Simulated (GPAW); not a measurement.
# MgS (Fm-3m): refractive index against wavelength

The refractive index of MgS (Fm-3m) below the direct gap (3.72 eV on the mesh) is read from one computed spectrum, n = √(Re ε).

Cell: a, b, c = 3.679, 3.679, 3.679 Å (primitive vectors), 2 atoms.

Method: GPAW 26.7.0, PBE, RPA, k-mesh 12×12×12, local fields up to 50 eV, Lorentzian half width 0.15 eV.

Launch of the response step: `OMP_NUM_THREADS=1 python df.py`. The run took 36 s, its band step included, on 1 thread of Arm Neoverse V1, with other jobs on the host.

| wavelength (nm) | photon energy E (eV) | n |
| --- | --- | --- |
| 1550 | 0.800 | 2.2508 |
| 1310 | 0.946 | 2.2562 |
| 1064 | 1.165 | 2.2661 |
| 850 | 1.459 | 2.2831 |
| 700 | 1.771 | 2.3065 |
| 633 | 1.959 | ? |
| 532 | 2.331 | 2.3650 |

In the single-oscillator model n² − 1 = E₀E_d/(E₀² − E²), so 1/(n² − 1) = E₀/E_d − E²/(E₀E_d) is linear in E².

Working, on the rows shown:

| x = E² (eV²) | y = 1/(n² − 1) |
| --- | --- |
| 0.639837 | 0.245936 |
| 0.895757 | 0.244473 |
| 1.35784 | 0.241826 |
| 2.12762 | 0.237386 |
| 3.13716 | 0.231485 |
| 5.43137 | 0.217712 |

Means: x̄ = 2.2649, ȳ = 0.23647. Σ(x − x̄)(y − ȳ) = -0.09507, Σ(x − x̄)² = 16.14. Slope = -0.09507 / 16.14 = -0.005889; intercept = ȳ − slope · x̄ = 0.24981. Turned back into n, the line misses the rows shown by at most 0.00061.

**Question.** What does the fit predict for the withheld row, and how well does it do?

**Answer.** At x = 3.8364 the line gives y = 0.22722, that is 2.3240. The run gave 2.3235, so the interpolation is off by 0.00053, 0.5 % of the range in the table.

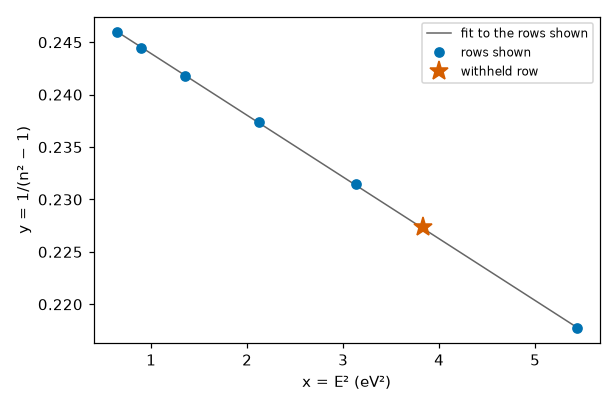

Refitted with all rows, the slope is -0.005879 and the intercept 0.2498. These give E₀ = √(intercept/−slope) = 6.52 eV and E_d = E₀/intercept = 26.1 eV; E₀ is 1.8 times the direct gap. The electronic limit at long wavelengths, without lattice vibrations, is n = √(1 + 1/intercept) = 2.237. Excitons are left out; PBE gaps are as a rule too small. The values come from a sum over the points of one k-mesh and carry its error, which grows as the direct gap shrinks. The local-field cutoff holds few shells of reciprocal vectors for this small cell, so ε∞ can read a few per cent high.
